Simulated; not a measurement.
# Formation energy of C_F in LiF

C on an F site (C_F) in LiF (Fm3̄m), in a supercell of 54 atoms, by PBEsol. Formation energies are given with chemical potentials of the pure elements. For F that is the F-rich limit. Other conditions shift all charge states alike, by an amount that depends on the compounds of C too. The solid line is the lowest formation energy, dotted lines continue each charge state, and the slope is the charge.

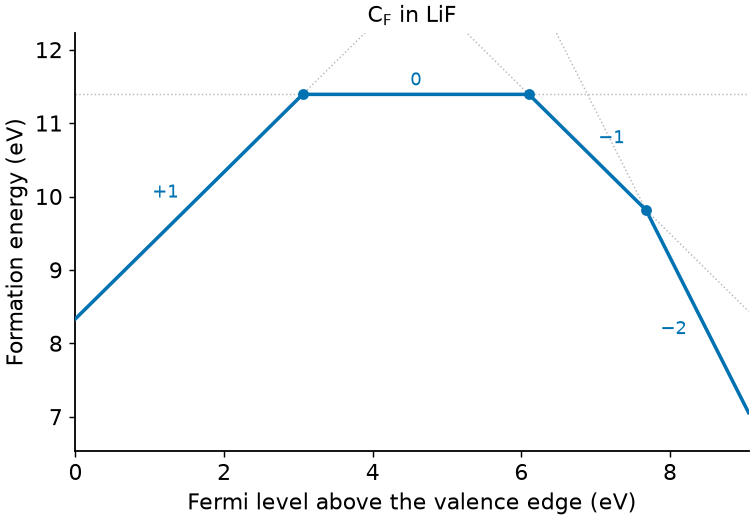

As the Fermi level rises through the gap, the lowest state goes +1 → 0 → −1 → −2. The transition levels are ε(+1/0) = 3.06 eV, ε(0/−1) = 6.10 eV and ε(−1/−2) = 7.68 eV above the valence edge.

| charge state | formation energy at the valence edge (eV) | at the conduction edge (eV) |
| --- | --- | --- |
| +1 | 8.34 | 17.39 |
| 0 | 11.39 | 11.39 |
| −1 | 17.50 | 8.44 |
| −2 | 25.17 | 7.06 |

Charge states from +1 to −2 were run. Charged states carry corrections for the periodic images and the potential's zero, of up to 1.21 eV. The gap of 9.06 eV is that of PBEsol, which is as a rule too small; with a hybrid functional levels can move by an eV or more too. C is taken from the pure element. If one of its compounds is more stable under these conditions, the defect costs more, by the same amount in every charge state.

Unless a measurement is named, the values are calculated.

Wall times in the study that this comes from, which may hold more runs than are used here, all on 4 threads of Intel Xeon 6975P-C (Granite Rapids), shared host:

| run | level | formula | atoms | charge | k-mesh | cutoff | runs | wall time |
| --- | --- | --- | --- | --- | --- | --- | --- | --- |
| relaxation of atoms | PBEsol, spin-polarised | Li27CF26 | 54 | -2 to +1 | 1×1×1 | 420 eV | 5 | 18 to 53 s each |
| relaxation of atoms | PBEsol | Li27CF26 | 54 | -1 to +1 | 1×1×1 | 420 eV | 2 | 17 to 39 s each |
| SCF and bands | PBEsol | LiF | 2 | 0 | 3×3×3 to 6×6×6 | 420 eV | 2 | 0.41 to 0.44 s each |
| SCF and fields at the nuclei, from a saved state | PBEsol, spin-polarised | Li27CF26 | 54 | -2 to +1 | 2×2×2 | 420 eV | 5 | 25 to 37 s each |
| SCF, from a saved state | PBEsol, spin-polarised | Li27CF26 | 54 | 0 | 2×2×2 | 420 eV | 5 | 25 s to 4.5 min each |
| SCF, from a saved state | PBEsol | Li27CF26 | 54 | -1 to +1 | 2×2×2 | 420 eV | 2 | 10 to 13 s each |
| place-levels (post-processing) | PBEsol | Li27CF26 | 54 | 0 | – | – | 1 | 0.57 s |

Each time is that of one step. Some steps read the files of earlier runs, which need not all be listed here.
